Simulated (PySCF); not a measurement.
# C₂H₇As: electronic structure in real space, part 3 of 3

For C₂H₇As, the scripts below analyse its density (charges, bond critical points, surface potential), see where an electron leaves and enters and measure its response to a uniform field.

PySCF 2.14.0; Gaussian basis, gas phase.

**6. Response to an electric field (wB97X/def2-tzvp)**

Contents of input.py:

```python
import numpy as np
from pyscf import gto, scf, dft
from pyscf.scf import atom_ks, atom_hf
from scipy.linalg import block_diag

def solve(mol, dm0=None, hcore=None):
    mf = (dft.UKS if mol.spin else dft.RKS)(mol, xc='wb97x')
    mf.grids.level = 3
    mf = mf.density_fit(auxbasis='def2-universal-jkfit')
    mf.conv_tol, mf.max_cycle = 1e-8, 80
    if hcore is not None:
        mf.get_hcore = lambda *args: hcore
    mf.kernel(dm0)
    if not mf.converged:
        mf = mf.newton().run(mf.mo_coeff, mf.mo_occ, max_cycle=30)
    assert mf.converged, 'SCF not converged'
    return mf

mol = gto.M(atom='''
C      1.47474     0.83214    -0.01428
As    -0.00015    -0.47764     0.05143
C     -1.47423     0.83259    -0.01431
H      1.56596     1.31965     0.95662
H      1.29709     1.59412    -0.77106
H      2.41889     0.33424    -0.22973
H      0.00005    -0.72405    -1.43713
H     -1.29633     1.59452    -0.77108
H     -1.56532     1.32013     0.95659
H     -2.41853     0.33498    -0.22977
''', basis='def2-tzvp', charge=0, spin=0, verbose=4)
field = np.array([0.004, 0.0, 0.0])  # atomic units
mol.set_common_orig(mol.atom_charges() @ mol.atom_coords() / mol.atom_charges().sum())
mf = solve(mol)
out = dict(dm0=mf.make_rdm1(), d0=mf.dip_moment(unit='AU'), e0=mf.e_tot)
for name, sign in (('p', 1), ('m', -1)):
    h = mf.get_hcore() + sign * np.einsum('x,xij->ij', field, mol.intor('int1e_r'))
    mi = solve(mol, mf.make_rdm1(), h)
    out.update({'dm' + name: mi.make_rdm1(), 'd' + name: mi.dip_moment(unit='AU'), 'e' + name: mi.e_tot})
# spherically averaged free atoms, for the promolecule
atm = atom_ks.get_atm_nrks(mol, xc='wb97x')
pro = block_diag(*[(atm[a[0]][2] * atm[a[0]][3]) @ atm[a[0]][2].T for a in mol._atom])
np.savez('result.npz', pro=pro, **out)
```

Command:

```console
$ OMP_NUM_THREADS=1 python input.py
```

What it wrote:

```text
[ENV] PYSCF_TMPDIR <dir>
[ENV] PYSCF_MAX_MEMORY 2200
[INPUT] verbose = 4
[INPUT] num. atoms = 10
[INPUT] num. electrons = 52
[INPUT] charge = 0
[INPUT] spin (= nelec alpha-beta = 2S) = 0
[INPUT] symmetry False subgroup None
[INPUT] Mole.unit = angstrom
[INPUT] Symbol           X                Y                Z      unit          X                Y                Z       unit  Magmom
[INPUT]  1 C      1.474740000000   0.832140000000  -0.014280000000 AA    2.786854704941   1.572516697296  -0.026985289059 Bohr   0.0
[INPUT]  2 As    -0.000150000000  -0.477640000000   0.051430000000 AA   -0.000283458919  -0.902608786137   0.097188614586 Bohr   0.0
[INPUT]  3 C     -1.474230000000   0.832590000000  -0.014310000000 AA   -2.785890944618   1.573367074052  -0.027041980843 Bohr   0.0
[INPUT]  4 H      1.565960000000   1.319650000000   0.956620000000 AA    2.959235522024   2.493777080282   1.807749805281 Bohr   0.0
[INPUT]  5 H      1.297090000000   1.594120000000  -0.771060000000 AA    2.451144858912   3.012450209692  -1.457092225607 Bohr   0.0
[INPUT]  6 H      2.418890000000   0.334240000000  -0.229730000000 AA    4.571039625449   0.631622059875  -0.434126782596 Bohr   0.0
[INPUT]  7 H      0.000050000000  -0.724050000000  -1.437130000000 AA    0.000094486306  -1.368256200491  -2.715782105396 Bohr   0.0
[INPUT]  8 H     -1.296330000000   1.594520000000  -0.771080000000 AA   -2.449708667057   3.013206100141  -1.457130020130 Bohr   0.0
[INPUT]  9 H     -1.565320000000   1.320130000000   0.956590000000 AA   -2.958026097304   2.494684148822   1.807693113498 Bohr   0.0
[INPUT] 10 H     -2.418530000000   0.334980000000  -0.229770000000 AA   -4.570359324044   0.633020457207  -0.434202371641 Bohr   0.0

nuclear repulsion = 194.90367625656
number of shells = 66
number of NR pGTOs = 251
number of NR cGTOs = 152
basis = def2-tzvp
ecp = {}

******** <class 'pyscf.df.df_jk.DFRKS'> ********
method = DFRKS
initial guess = minao
damping factor = 0
level_shift factor = 0
DIIS = <class 'pyscf.scf.diis.CDIIS'>
diis_start_cycle = 1
diis_space = 8
diis_damp = 0
SCF conv_tol = 1e-08
SCF conv_tol_grad = None
SCF max_cycles = 80
direct_scf = False
XC library pyscf.dft.libxc version 7.0.0
    S. Lehtola, C. Steigemann, M. J.T. Oliveira, and M. A.L. Marques.,  SoftwareX 7, 1–5 (2018)
XC functionals = wb97x
    J.-D. Chai and M. Head-Gordon.,  J. Chem. Phys. 128, 084106 (2008)
radial grids:
    Treutler-Ahlrichs [JCP 102, 346 (1995); DOI:10.1063/1.469408] (M4) radial grids

becke partition: Becke, JCP 88, 2547 (1988); DOI:10.1063/1.454033
pruning grids: <function nwchem_prune at 0xf3387c80f100>
grids dens level: 3
symmetrized grids: False
atomic radii adjust function: <function treutler_atomic_radii_adjust at 0xf3387c80f060>
small_rho_cutoff = 0
Set gradient conv threshold to 0.0001
Initial guess from minao.
tot grids = 117320
******** <class 'pyscf.df.df.DF'> ********
auxbasis = def2-universal-jkfit
******** <class 'pyscf.df.df.DF'> ********
auxbasis = auxmol.basis = def2-universal-jkfit
init E= -2315.58541728016
  HOMO = -0.281240213866869  LUMO = 0.019551758221513  gap/eV = 8.18497
cycle= 1 E= -2316.3242966162  delta_E= -0.739  |g|= 0.406  |ddm|= 2.39
  HOMO = -0.328202534139752  LUMO = 0.0971596105029471  gap/eV = 11.57469
cycle= 2 E= -2316.33477416455  delta_E= -0.0105  |g|= 0.327  |ddm|= 0.345
  HOMO = -0.329086397956921  LUMO = 0.0971351767459378  gap/eV = 11.59808
cycle= 3 E= -2316.34312228583  delta_E= -0.00835  |g|= 0.0257  |ddm|= 0.145
  HOMO = -0.335486351937341  LUMO = 0.0967419020492899  gap/eV = 11.76153
cycle= 4 E= -2316.34331404858  delta_E= -0.000192  |g|= 0.00661  |ddm|= 0.0378
  HOMO = -0.333481994933873  LUMO = 0.097536955540992  gap/eV = 11.72862
cycle= 5 E= -2316.34333120742  delta_E= -1.72e-05  |g|= 0.00177  |ddm|= 0.0123
  HOMO = -0.3337249304228  LUMO = 0.0974378114437863  gap/eV = 11.73254
cycle= 6 E= -2316.34333262496  delta_E= -1.42e-06  |g|= 0.000685  |ddm|= 0.00414
  HOMO = -0.333762591374771  LUMO = 0.0974511399000421  gap/eV = 11.73392
cycle= 7 E= -2316.3433328296  delta_E= -2.05e-07  |g|= 0.000165  |ddm|= 0.00178
  HOMO = -0.333771591168198  LUMO = 0.0974451034702172  gap/eV = 11.73400
cycle= 8 E= -2316.34333284739  delta_E= -1.78e-08  |g|= 3.67e-05  |ddm|= 0.000728
  HOMO = -0.333774187568618  LUMO = 0.0974433646952877  gap/eV = 11.73403
cycle= 9 E= -2316.34333284847  delta_E= -1.08e-09  |g|= 9.19e-06  |ddm|= 0.000215
  HOMO = -0.333774500209081  LUMO = 0.0974431316828177  gap/eV = 11.73403
Extra cycle  E= -2316.34333284852  delta_E= -5.18e-11  |g|= 3.72e-06  |ddm|= 3.87e-05
converged SCF energy = -2316.34333284852
Dipole moment(X, Y, Z, A.U.): -0.00017,  0.38896, -0.10041

******** <class 'pyscf.df.df_jk.DFRKS'> ********
method = DFRKS
initial guess = minao
damping factor = 0
level_shift factor = 0
DIIS = <class 'pyscf.scf.diis.CDIIS'>
diis_start_cycle = 1
diis_space = 8
diis_damp = 0
SCF conv_tol = 1e-08
SCF conv_tol_grad = None
SCF max_cycles = 80
direct_scf = False
XC library pyscf.dft.libxc version 7.0.0
    S. Lehtola, C. Steigemann, M. J.T. Oliveira, and M. A.L. Marques.,  SoftwareX 7, 1–5 (2018)
XC functionals = wb97x
    J.-D. Chai and M. Head-Gordon.,  J. Chem. Phys. 128, 084106 (2008)
radial grids:
    Treutler-Ahlrichs [JCP 102, 346 (1995); DOI:10.1063/1.469408] (M4) radial grids

becke partition: Becke, JCP 88, 2547 (1988); DOI:10.1063/1.454033
pruning grids: <function nwchem_prune at 0xf3387c80f100>
grids dens level: 3
symmetrized grids: False
atomic radii adjust function: <function treutler_atomic_radii_adjust at 0xf3387c80f060>
small_rho_cutoff = 0
Overwritten attributes  get_hcore  of <class 'pyscf.df.df_jk.DFRKS'>
Set gradient conv threshold to 0.0001
tot grids = 117320
******** <class 'pyscf.df.df.DF'> ********
auxbasis = def2-universal-jkfit
******** <class 'pyscf.df.df.DF'> ********
auxbasis = auxmol.basis = def2-universal-jkfit
init E= -2316.34333218276
  HOMO = -0.333740689526472  LUMO = 0.0944203070677533  gap/eV = 11.65085
cycle= 1 E= -2316.34378641993  delta_E= -0.000454  |g|= 0.0114  |ddm|= 0.0971
  HOMO = -0.333815926596564  LUMO = 0.0953726723110915  gap/eV = 11.67882
cycle= 2 E= -2316.34382040697  delta_E= -3.4e-05  |g|= 0.00768  |ddm|= 0.0306
  HOMO = -0.333814853793687  LUMO = 0.0951860164969169  gap/eV = 11.67371
cycle= 3 E= -2316.34383617003  delta_E= -1.58e-05  |g|= 0.00158  |ddm|= 0.0085
  HOMO = -0.333821416289659  LUMO = 0.0952126602361646  gap/eV = 11.67461
cycle= 4 E= -2316.34383752721  delta_E= -1.36e-06  |g|= 0.000449  |ddm|= 0.00661
  HOMO = -0.333826000580888  LUMO = 0.0952108484918072  gap/eV = 11.67469
cycle= 5 E= -2316.34383767685  delta_E= -1.5e-07  |g|= 6.85e-05  |ddm|= 0.00296
  HOMO = -0.333824889802084  LUMO = 0.0952114198125292  gap/eV = 11.67467
cycle= 6 E= -2316.34383768097  delta_E= -4.12e-09  |g|= 2.5e-05  |ddm|= 0.000291
  HOMO = -0.333825871831976  LUMO = 0.0952105829081467  gap/eV = 11.67468
Extra cycle  E= -2316.34383768147  delta_E= -4.97e-10  |g|= 1.13e-05  |ddm|= 8.87e-05
converged SCF energy = -2316.34383768147
Dipole moment(X, Y, Z, A.U.):  0.25260,  0.38907, -0.10044

******** <class 'pyscf.df.df_jk.DFRKS'> ********
method = DFRKS
initial guess = minao
damping factor = 0
level_shift factor = 0
DIIS = <class 'pyscf.scf.diis.CDIIS'>
diis_start_cycle = 1
diis_space = 8
diis_damp = 0
SCF conv_tol = 1e-08
SCF conv_tol_grad = None
SCF max_cycles = 80
direct_scf = False
XC library pyscf.dft.libxc version 7.0.0
    S. Lehtola, C. Steigemann, M. J.T. Oliveira, and M. A.L. Marques.,  SoftwareX 7, 1–5 (2018)
XC functionals = wb97x
    J.-D. Chai and M. Head-Gordon.,  J. Chem. Phys. 128, 084106 (2008)
radial grids:
    Treutler-Ahlrichs [JCP 102, 346 (1995); DOI:10.1063/1.469408] (M4) radial grids

becke partition: Becke, JCP 88, 2547 (1988); DOI:10.1063/1.454033
pruning grids: <function nwchem_prune at 0xf3387c80f100>
grids dens level: 3
symmetrized grids: False
atomic radii adjust function: <function treutler_atomic_radii_adjust at 0xf3387c80f060>
small_rho_cutoff = 0
Set gradient conv threshold to 0.0001
tot grids = 117320
******** <class 'pyscf.df.df.DF'> ********
auxbasis = def2-universal-jkfit
******** <class 'pyscf.df.df.DF'> ********
auxbasis = auxmol.basis = def2-universal-jkfit
init E= -2316.34333351428
  HOMO = -0.333739236301508  LUMO = 0.0944111023992405  gap/eV = 11.65056
cycle= 1 E= -2316.34378775154  delta_E= -0.000454  |g|= 0.0114  |ddm|= 0.0971
  HOMO = -0.333817301277954  LUMO = 0.0953632572822187  gap/eV = 11.67860
cycle= 2 E= -2316.34382173871  delta_E= -3.4e-05  |g|= 0.00768  |ddm|= 0.0306
  HOMO = -0.333815667772932  LUMO = 0.0951764661225075  gap/eV = 11.67347
cycle= 3 E= -2316.34383750165  delta_E= -1.58e-05  |g|= 0.00158  |ddm|= 0.0085
  HOMO = -0.333822308414199  LUMO = 0.0952031399120264  gap/eV = 11.67438
cycle= 4 E= -2316.34383885884  delta_E= -1.36e-06  |g|= 0.000449  |ddm|= 0.00661
  HOMO = -0.333826954108879  LUMO = 0.095201294237543  gap/eV = 11.67445
cycle= 5 E= -2316.34383900849  delta_E= -1.5e-07  |g|= 6.85e-05  |ddm|= 0.00296
  HOMO = -0.333825882187011  LUMO = 0.0952018577713954  gap/eV = 11.67444
cycle= 6 E= -2316.34383901261  delta_E= -4.12e-09  |g|= 2.48e-05  |ddm|= 0.000291
  HOMO = -0.333826824723058  LUMO = 0.0952010280806635  gap/eV = 11.67444
Extra cycle  E= -2316.34383901312  delta_E= -5.07e-10  |g|= 1.1e-05  |ddm|= 8.87e-05
converged SCF energy = -2316.34383901312
Dipole moment(X, Y, Z, A.U.): -0.25293,  0.38905, -0.10043
Spherically averaged atomic KS for {'As', 'C', 'H'}

******** <class 'pyscf.scf.atom_ks.AtomSphAverageRKS'> ********
method = AtomSphAverageRKS
initial guess = vsap
damping factor = 0
level_shift factor = 0
diis_start_cycle = 1
diis_space = 12
SCF conv_tol = 1e-09
SCF conv_tol_grad = None
SCF max_cycles = 50
direct_scf = True
direct_scf_tol = 1e-13
XC library pyscf.dft.libxc version 7.0.0
    S. Lehtola, C. Steigemann, M. J.T. Oliveira, and M. A.L. Marques.,  SoftwareX 7, 1–5 (2018)
XC functionals = wb97x
    J.-D. Chai and M. Head-Gordon.,  J. Chem. Phys. 128, 084106 (2008)
radial grids:
    Treutler-Ahlrichs [JCP 102, 346 (1995); DOI:10.1063/1.469408] (M4) radial grids

becke partition: Becke, JCP 88, 2547 (1988); DOI:10.1063/1.454033
pruning grids: <function nwchem_prune at 0xf3387c80f100>
grids dens level: 3
symmetrized grids: False
atomic radii adjust function: <function treutler_atomic_radii_adjust at 0xf3387c80f060>
User specified grid scheme (100, 434)
small_rho_cutoff = 0
Set gradient conv threshold to 3.16228e-05
tot grids = 24752
init E= 157.341888410003
cycle= 1 E= 157.311765821491  delta_E= -0.0301  |g|=    0  |ddm|= 0.45
cycle= 2 E= 157.306112122087  delta_E= -0.00565  |g|=    0  |ddm|= 0.19
cycle= 3 E= 157.304886494259  delta_E= -0.00123  |g|=    0  |ddm|= 0.0821
cycle= 4 E= 157.304617437563  delta_E= -0.000269  |g|=    0  |ddm|= 0.0393
cycle= 5 E= 157.304558240081  delta_E= -5.92e-05  |g|=    0  |ddm|= 0.0182
cycle= 6 E= 157.304545196765  delta_E= -1.3e-05  |g|=    0  |ddm|= 0.00858
cycle= 7 E= 157.304542322678  delta_E= -2.87e-06  |g|=    0  |ddm|= 0.00402
cycle= 8 E= 157.304541689261  delta_E= -6.33e-07  |g|=    0  |ddm|= 0.00189
cycle= 9 E= 157.304541549667  delta_E= -1.4e-07  |g|=    0  |ddm|= 0.000886
cycle= 10 E= 157.304541518902  delta_E= -3.08e-08  |g|=    0  |ddm|= 0.000416
cycle= 11 E= 157.304541512122  delta_E= -6.78e-09  |g|=    0  |ddm|= 0.000195
cycle= 12 E= 157.304541510628  delta_E= -1.49e-09  |g|=    0  |ddm|= 9.17e-05
cycle= 13 E= 157.304541510217  delta_E= -4.11e-10  |g|=    0  |ddm|= 2.44e-05
Extra cycle  E= 157.304541510208  delta_E= -9.09e-12  |g|=    0  |ddm|= 7.13e-06
Atomic HF for atom  C  converged. SCF energy = 157.304541510208

******** <class 'pyscf.scf.atom_ks.AtomSphAverageRKS'> ********
method = AtomSphAverageRKS
initial guess = vsap
damping factor = 0
level_shift factor = 0
diis_start_cycle = 1
diis_space = 12
SCF conv_tol = 1e-09
SCF conv_tol_grad = None
SCF max_cycles = 50
direct_scf = True
direct_scf_tol = 1e-13
XC library pyscf.dft.libxc version 7.0.0
    S. Lehtola, C. Steigemann, M. J.T. Oliveira, and M. A.L. Marques.,  SoftwareX 7, 1–5 (2018)
XC functionals = wb97x
    J.-D. Chai and M. Head-Gordon.,  J. Chem. Phys. 128, 084106 (2008)
radial grids:
    Treutler-Ahlrichs [JCP 102, 346 (1995); DOI:10.1063/1.469408] (M4) radial grids

becke partition: Becke, JCP 88, 2547 (1988); DOI:10.1063/1.454033
pruning grids: <function nwchem_prune at 0xf3387c80f100>
grids dens level: 3
symmetrized grids: False
atomic radii adjust function: <function treutler_atomic_radii_adjust at 0xf3387c80f060>
User specified grid scheme (100, 434)
small_rho_cutoff = 0
Set gradient conv threshold to 3.16228e-05
tot grids = 22928
init E= -2040.68051541567
cycle= 1 E= -2040.68773772088  delta_E= -0.00722  |g|=    0  |ddm|= 0.342
cycle= 2 E= -2040.69055279771  delta_E= -0.00282  |g|=    0  |ddm|= 0.334
cycle= 3 E= -2040.70251641172  delta_E= -0.012  |g|=    0  |ddm|= 0.165
cycle= 4 E= -2040.70252613138  delta_E= -9.72e-06  |g|=    0  |ddm|= 0.0196
cycle= 5 E= -2040.70256151578  delta_E= -3.54e-05  |g|=    0  |ddm|= 0.00929
cycle= 6 E= -2040.70256155179  delta_E= -3.6e-08  |g|=    0  |ddm|= 0.00111
cycle= 7 E= -2040.70256167932  delta_E= -1.28e-07  |g|=    0  |ddm|= 0.000548
cycle= 8 E= -2040.70256167947  delta_E= -1.47e-10  |g|=    0  |ddm|= 7.81e-05
Extra cycle  E= -2040.70256167957  delta_E= -9.96e-11  |g|=    0  |ddm|= 6.13e-05
Atomic HF for atom  As  converged. SCF energy = -2040.70256167957

******** <class 'pyscf.scf.atom_ks.AtomSphAverageRKS'> ********
method = AtomSphAverageRKS
initial guess = vsap
damping factor = 0
level_shift factor = 0
diis_start_cycle = 1
diis_space = 12
SCF conv_tol = 1e-09
SCF conv_tol_grad = None
SCF max_cycles = 50
direct_scf = True
direct_scf_tol = 1e-13
XC library pyscf.dft.libxc version 7.0.0
    S. Lehtola, C. Steigemann, M. J.T. Oliveira, and M. A.L. Marques.,  SoftwareX 7, 1–5 (2018)
XC functionals = wb97x
    J.-D. Chai and M. Head-Gordon.,  J. Chem. Phys. 128, 084106 (2008)
radial grids:
    Treutler-Ahlrichs [JCP 102, 346 (1995); DOI:10.1063/1.469408] (M4) radial grids

becke partition: Becke, JCP 88, 2547 (1988); DOI:10.1063/1.454033
pruning grids: <function nwchem_prune at 0xf3387c80f100>
grids dens level: 3
symmetrized grids: False
atomic radii adjust function: <function treutler_atomic_radii_adjust at 0xf3387c80f060>
User specified grid scheme (100, 434)
small_rho_cutoff = 0
Set gradient conv threshold to 3.16228e-05
tot grids = 26240
init E= 194.519808932913
cycle= 1 E= 194.51184312525  delta_E= -0.00797  |g|=    0  |ddm|= 0.202
cycle= 2 E= 194.511803272354  delta_E= -3.99e-05  |g|=    0  |ddm|= 0.0169
cycle= 3 E= 194.511802302607  delta_E= -9.7e-07  |g|=    0  |ddm|= 0.0026
cycle= 4 E= 194.511802278244  delta_E= -2.44e-08  |g|=    0  |ddm|= 0.000412
cycle= 5 E= 194.51180227763  delta_E= -6.15e-10  |g|=    0  |ddm|= 6.54e-05
Extra cycle  E= 194.511802277614  delta_E= -1.55e-11  |g|=    0  |ddm|= 1.04e-05
Atomic HF for atom  H  converged. SCF energy = 194.511802277614
```

Run time: 43 s. Hardware: 1 thread of Arm Neoverse V2, shared host; peak memory 0.75 GiB.

**7. Post-processing**

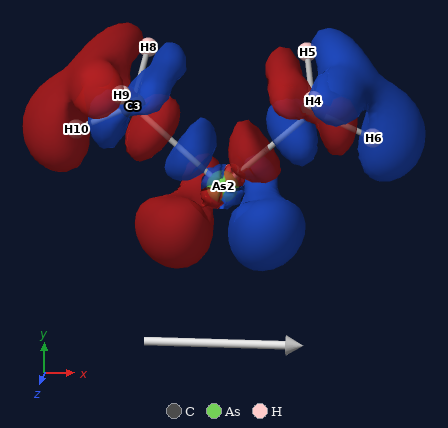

Change of the electron density in a uniform field of 0.21 V/Å along +x (arrow), surfaces at ±0.002 e/Å³ (red: gain, blue: loss).

> How large is the response?

The induced dipole is 0.64 D (along the field); α along this axis, from the fields in both directions, is 63 bohr³ (9.4 Å³).

> Which atoms gain and lose the most charge?

Electrons gather most on H10 (Hirshfeld charge changes by −0.009 e) and leave H6 most (+0.009 e); 0.056 electrons are displaced in all.

**8. What came out**

The summary covers parts 1 to 3.

| quantity | value |
| --- | --- |
| dipole moment (wB97X/def2-tzvp) | 1.02 D |
| HOMO, LUMO (wB97X/def2-tzvp) | -9.08, 2.65 eV |
| vertical ionisation energy (wB97X/def2-tzvp) | 9.13 eV |
| polarisability along the field (wB97X/def2-tzvp) | 63.2 bohr³ |

**Reading.** At wB97X/def2-tzvp: The highest Hirshfeld charge is on As2 (+0.18 e), the lowest on C1 and C3 (−0.19 e). The ionisation energy from two SCF runs, 9.13 eV, lies 0.0 eV above −ε(HOMO) = 9.08 eV of the same level, wB97X/def2-tzvp. The geometry was not optimised at these levels.
